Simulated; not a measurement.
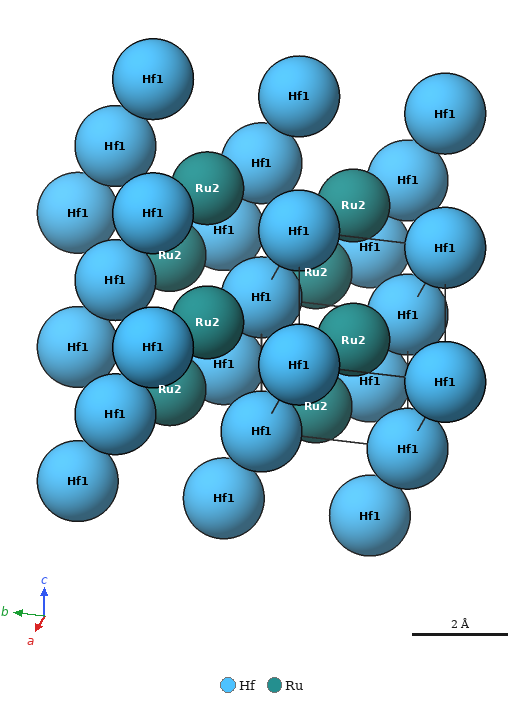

*The structure as given in the input (spheres-only view of the cell of the calculation, repeated 2 × 2 × 2, seen at an oblique angle; atoms are numbered from 1 in the order of the input).*

HfRu: single-point calculation

HfRu (Pm-3m, 2 atoms in the cell), computed with DFT, PBEsol, all-electron LAPW, scalar-relativistic; levels and slopes on a fine mesh, independent-particle optical spectra, no spin polarisation.

The structure derives from an entry of the Crystallography Open Database. Figures and captions count atoms from 1; the log counts them from 0 in places.

**Input**
```yaml
crystal:
  lattice:
    - [3.20869333392, 0.0, 0.0]
    - [0.0, 3.20869333392, 0.0]
    - [0.0, 0.0, 3.20869333392]
  atoms:
    - { symbol: Hf, position: [0.0, 0.0, 0.0] }
    - { symbol: Ru, position: [0.5, 0.5, 0.5] }
kpoints:
  mp_grid: { grid: [12, 12, 12] }
scf:
  occupations: { method: fermi_dirac, width: 0.1 }
hamiltonian:
  xc: pbesol
  pseudopotentials: { kind: all_electron, lapw: { basis_error: 0.001 } }
output:
  forces: true
  stress: true
  eigenvalues: true
  eigenstates:
    nscf_kmesh: { grid: [16, 16, 16] }
    de_dk: true
    e_range: [-14, 14]
  optics:
    e_range: [0, 20]
    de: 0.2
    sigma: 0.2
    bands: { spectra_wanted_up_to: 20 }
    nscf_kmesh: { grid: [16, 16, 16] }
    drude_damping: 0.03
checkpoint:
  write: ck
  write_wavefunctions: false
```

Run on 1 thread of Intel Xeon (Sapphire Rapids), 64 GiB of memory available, shared host.

Launch command:
```bash
dft run input.yaml --threads 1 --pin off --max-ram 3072MiB --backend cpu --events-out ev --progress --plain --runs-dir out
```

**What the program printed**
```
LAPW: plane waves up to 8.419 Å⁻¹, error target 1.0e-3 eV per atom; small_component_spin mean_spin; Ru in spheres of 1.349 Å, 26 of its electrons in bands, Dirac shells []; Hf in spheres of 1.429 Å, 42 of its electrons in bands, Dirac shells [] (how accurate: hamiltonian.pseudopotentials.lapw.basis_error, Limitations)
Engine: dft, x86_64-unknown-linux-gnu
Pseudopotentials: kind: all_electron
Pseudopotential: Hf, LAPW, valence charge 42, lapw/all_electron/scalar/gaussian/Hf, Koelling and Harmon's equation, gaussian nucleus
Pseudopotential: Ru, LAPW, valence charge 26, lapw/all_electron/scalar/gaussian/Ru, Koelling and Harmon's equation, gaussian nucleus
Functional definition: PBEsol
  exchange = pbesol_x
  correlation = pbesol_c
Crystal: 2 atoms, lattice volume = 33.036 Å³
Basis set: ecut = 270.0330737360697 eV, 341 PW (Γ), exchange–correlation at level 2
Bands: 41, of which v1, the nominal top of the filled ones, is band 34 counted from 1 (33 counted from 0)
Symmetry: 48 space group operations
Space group: Pm-3m (ITA 221), of the structure as read, at distance tolerance 3.2e-5 Å
k-points: 84 of 1728
Non-local potential: Hf, projectors of the file, none
Non-local potential: Ru, projectors of the file, none
Initial density: superposition of atomic densities (chi_scale 0.1, normalization cell, long waves kept (reshape's long-wave potential 0.00 eV rms))
Initial wavefunctions: plane waves of lowest kinetic energy (no species holds an atomic orbital)
Functional: x = pbesol(κ = 0.804, μ = 0.12345679012345678), c = pbesol(β = 0.046)
iter 1 solved again at ethr=1.18e-3 eV; its pass at ethr=1.00e-1 eV (dr2=8.01e-1 eV) is discarded
SCF iter   1: F=—  HF=-533362.364271 eV  |F-HF|=—  |Δ(HF+E_count)|=         —  Δρ=5.02e-2  dr2=8.02e-1  ethr=1.18e-3  ⟨swp⟩=2.1  Hψ=21128  notcnv=0
preconditioner: auto → Kerker (q_TF=auto, 3.077 Å⁻¹)  [metal: Δε(μ)=0.111 eV  Ē_g=16.383 eV  σ=0.100 eV  W_gap=0.26  n_scr=18 (ndim 8)  ℏωp=36.5 eV  f_vac=0.000  D(μ)=0.30/eV (n_scr^D=0)]
SCF iter   2: F=—  HF=-533362.583494 eV  |F-HF|=—  |Δ(HF+E_count)|=   2.19e-1  Δρ=6.58e-2  dr2=2.75e0  ethr=1.18e-3  ⟨swp⟩=2.1  Hψ=10581  notcnv=0
SCF iter   3: F=—  HF=-533361.554993 eV  |F-HF|=—  |Δ(HF+E_count)|=    1.03e0  Δρ=2.14e-2  dr2=2.43e-1  ethr=1.18e-3  ⟨swp⟩=2.0  Hψ=9722  notcnv=0
SCF iter   4: F=—  HF=-533361.505518 eV  |F-HF|=—  |Δ(HF+E_count)|=   4.95e-2  Δρ=9.26e-3  dr2=5.61e-2  ethr=3.58e-4  ⟨swp⟩=2.0  Hψ=9875  notcnv=0
SCF iter   5: F=—  HF=-533361.476623 eV  |F-HF|=—  |Δ(HF+E_count)|=         —  Δρ=4.48e-3  dr2=8.89e-3  ethr=8.26e-5  ⟨swp⟩=2.0  Hψ=10310  notcnv=0
the basis was enlarged: its passes take 422.2 KiB over the memory plan, 1 of 1 planned eigensolver slots
SCF iter   6: F=—  HF=-533361.480710 eV  |F-HF|=—  |Δ(HF+E_count)|=   4.09e-3  Δρ=3.41e-3  dr2=3.40e-3  ethr=1.31e-5  ⟨swp⟩=2.0  Hψ=10311  notcnv=0
SCF iter   7: F=—  HF=-533361.477210 eV  |F-HF|=—  |Δ(HF+E_count)|=   3.50e-3  Δρ=1.43e-3  dr2=1.34e-3  ethr=5.00e-6  ⟨swp⟩=2.0  Hψ=10279  notcnv=0
iter 8 solved again at ethr=2.86e-8 eV; its pass at ethr=1.97e-6 eV (dr2=1.95e-5 eV) is discarded
SCF iter   8: F=—  HF=-533361.476849 eV  |F-HF|=—  |Δ(HF+E_count)|=   3.61e-4  Δρ=3.06e-4  dr2=1.95e-5  ethr=2.86e-8  ⟨swp⟩=2.0  Hψ=17430  notcnv=0
SCF iter   9: F=—  HF=-533361.476847 eV  |F-HF|=—  |Δ(HF+E_count)|=   2.07e-6  Δρ=1.24e-4  dr2=6.01e-6  ethr=2.86e-8  ⟨swp⟩=2.0  Hψ=10311  notcnv=0
SCF iter  10: F=—  HF=-533361.476847 eV  |F-HF|=—  |Δ(HF+E_count)|=   4.79e-7  Δρ=7.43e-5  dr2=3.77e-6  ethr=8.84e-9  ⟨swp⟩=2.0  Hψ=10311  notcnv=0
SCF iter  11: F=—  HF=-533361.476846 eV  |F-HF|=—  |Δ(HF+E_count)|=   7.18e-7  Δρ=1.75e-5  dr2=1.82e-7  ethr=5.54e-9  ⟨swp⟩=2.0  Hψ=10311  notcnv=0
SCF iter  12: F=—  HF=-533361.476846 eV  |F-HF|=—  |Δ(HF+E_count)|=   3.15e-8  Δρ=2.72e-6  dr2=2.84e-9  ethr=2.67e-10  ⟨swp⟩=2.0  Hψ=10311  notcnv=0
SCF iter  13: F=—  HF=-533361.476846 eV  |F-HF|=—  |Δ(HF+E_count)|=   2.33e-9  Δρ=1.55e-6  dr2=1.27e-9  ethr=9.60e-12 (applied; sched 4.18e-12)  ⟨swp⟩=2.0  Hψ=10311  notcnv=0
SCF iter  14: F=—  HF=-533361.476846 eV  |F-HF|=—  |Δ(HF+E_count)|=  8.15e-10  Δρ=5.80e-7  dr2=8.73e-11  ethr=9.60e-12 (applied; sched 1.86e-12)  ⟨swp⟩=2.0  Hψ=10311  notcnv=0
SCF iter  15: F=—  HF=-533361.476846 eV  |F-HF|=—  |Δ(HF+E_count)|=  6.98e-10  Δρ=3.45e-7  dr2=4.81e-11  ethr=9.60e-12 (applied; sched 1.00e-12)  ⟨swp⟩=2.0  Hψ=10311  notcnv=0
SCF iter  16: F=-533361.476846 eV  HF=-533361.476846 eV  |F-HF|=2.33e-10  |Δ(HF+E_count)|=    0.00e0  Δρ=5.60e-8  dr2=1.04e-12  ethr=9.60e-12 (applied; sched 1.00e-12)  ⟨swp⟩=2.0  Hψ=10311  notcnv=0
SCF 1 converged in 16 iterations: F = -533361.476846 eV  dr2 = 1.04e-12
```

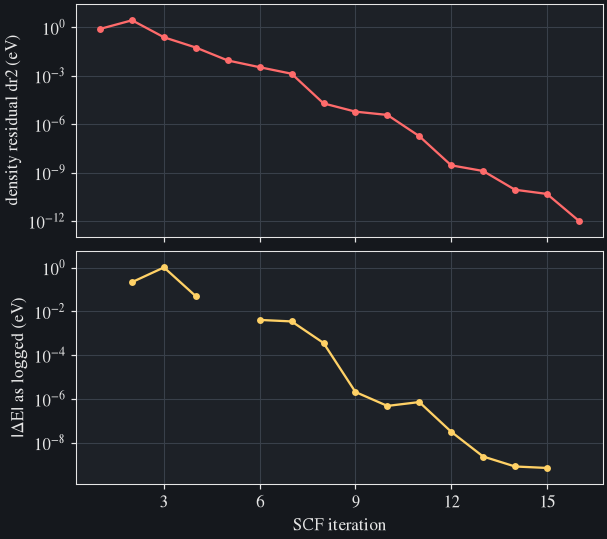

*Convergence of the self-consistent field: density residual dr2 and size of the energy change against the SCF iteration.*

The residual comes down, with one marked jump up, by a factor of about 3, at step 2.

```
NSCF: frozen V_eff on 165 k-points
NSCF: frozen V_eff on 165 k-points
SCF converged after 16 iterations
Free energy (F): -533361.476846 eV
Harris-Foulkes:  -533361.476846 eV  (|F-HF|=2.33e-10)
Internal energy: -533361.460860 eV  (E = F + TS)
E sigma→0 (E₀):  -533361.468853 eV
Entropy (-TS):   -0.015986 eV (-7.993 meV/atom)
Fermi energy:    24.329892 eV
--- Per-component energies (eV) ---
  E_band       = -6196.437931
  E_kinetic    = 584441.123019
  E_xc         = -11870.907344
  E_electrostatic = -1105931.676535  (all electrons and nuclei)
  E_smearing   = -0.015986  (= −TS)
  E_closure    = 0.000000  (closes the sum)
  E_atoms      = -533341.884016  (free atoms, spherical and without spin; not in F)
  Σ components = -533361.476846   (vs F -533361.476846, Δ=0.00e0)
  Basis errors (estimates in eV, not in F): energy 2.6e-4 per atom: plane waves 2.2e-4 (1.1e-4 summed), levels above the bands 2.7e-40, relativity 3.7e-8, radial functions 3.6e-5, core shells 7.9e-7; eigenvalues (radial functions only) 2.7e-6; not estimated: angular momenta, meshes, grids; target (lapw.basis_error) 1.0e-3; muffin-tin radii Ru 1.349 Å, Hf 1.429 Å
--- Forces (eV/Å), atoms counted from 1 ---
  atom   1  Hf    -0.00000000     0.00000000    -0.00000000
  atom   2  Ru     0.00000000    -0.00000000    -0.00000000
  max |Σ_I F_I| component: 4.21e-30 eV/Å
--- Stress (GPa, compression-positive) ---
        0.029162       0.000000       0.000000
        0.000000       0.029162       0.000000
        0.000000       0.000000       0.029162
  P = ⅓ Tr σ = 0.0292 GPa (0.292 kbar)
--- Band table (eV; the first three rows and the last of 84) ---
  k-point 0: bands = ["-348.6315", "-348.6315", "-348.6315", "-245.1380", "-245.1380", "-245.0814", "-245.0814", "-245.0814", "-176.7230", "-176.7230", "-176.7110", "-176.7110", "-176.7110", "-48.2168", "-37.4910", "-18.2301", "-18.2301", "-18.2301", "-6.0232", "-6.0232", "-6.0232", "12.5733", "12.5733", "12.5733", "12.5867", "12.5867", "12.5867", "12.5987", "16.3506", "19.2385", "19.2385", "22.6610", "22.6610", "22.6610", "26.4677", "26.4677", "30.1576", "30.1576", "30.1576", "32.9208", "32.9208"]
  k-point 1: bands = ["-348.6315", "-348.6315", "-348.6315", "-245.1380", "-245.1380", "-245.0814", "-245.0814", "-245.0814", "-176.7230", "-176.7230", "-176.7110", "-176.7110", "-176.7110", "-48.2163", "-37.4900", "-18.2359", "-18.2292", "-18.2292", "-6.0534", "-6.0226", "-6.0226", "12.5713", "12.5742", "12.5742", "12.5835", "12.5871", "12.5871", "12.5974", "16.5072", "19.3132", "19.3554", "22.6441", "22.6441", "22.7044", "26.2877", "26.5273", "29.4955", "29.4955", "30.0542", "32.4609", "33.7321"]
  k-point 2: bands = ["-348.6315", "-348.6315", "-348.6315", "-245.1380", "-245.1380", "-245.0814", "-245.0814", "-245.0814", "-176.7230", "-176.7230", "-176.7110", "-176.7110", "-176.7110", "-48.2151", "-37.4873", "-18.2516", "-18.2267", "-18.2267", "-6.1352", "-6.0209", "-6.0209", "12.5661", "12.5749", "12.5756", "12.5756", "12.5893", "12.5893", "12.5941", "16.9600", "19.5333", "19.6767", "22.6038", "22.6038", "22.8280", "25.7928", "26.6604", "28.3762", "28.3762", "29.7712", "31.4489", "35.2950"]
  k-point 83: bands = ["-348.6315", "-348.6315", "-348.6315", "-245.1380", "-245.1380", "-245.0814", "-245.0814", "-245.0814", "-176.7230", "-176.7230", "-176.7110", "-176.7110", "-176.7110", "-48.1983", "-37.4393", "-18.3029", "-18.3029", "-18.3029", "-6.3707", "-6.3707", "-6.3707", "12.5681", "12.5681", "12.5681", "12.5707", "12.6030", "12.6030", "12.6030", "21.3228", "21.3228", "21.3228", "22.4553", "22.4553", "22.4553", "24.4368", "24.4368", "30.7703", "30.7703", "31.4080", "33.3872", "34.3779"]
--- Fermi surface from the table of eigenstates, both spin states counted (twice the sheets' area in a run without spin) ---
  How far the three rows differ hints at the mesh's error and does not bound it.
  reading                E - E_F (eV)   area (Å⁻²)  resistivity times mean free path along x, y, z (Ω·m²), under one mean free path over the surface
  by tetrahedra                0.0139       13.683  2.2343e-15  2.2343e-15  2.2343e-15
  by the states' slopes        0.0342       14.048  2.1762e-15  2.1762e-15  2.1762e-15
  on every second point       -0.0062       10.545  2.8991e-15  2.8991e-15  2.8991e-15
```

**Summary**

| quantity | value |
| --- | --- |
| outcome | converged |
| space group (tolerance 0.01 Å) | Pm-3m (221) |
| electrons in bands (core shells apart) | 68 |
| free energy | −533361.4768 eV |
| Fermi energy | 24.330 eV |
| pressure | 0.03 GPa |
| largest force (length of the vector) | under 0.001 eV/Å |
| wall time | 2.7 min |
| peak memory | 0.53 GiB |

**Notes**

Warnings of the run: the optical spectrum is taken on partly filled bands. Spin–orbit coupling is left out, which matters for Hf.
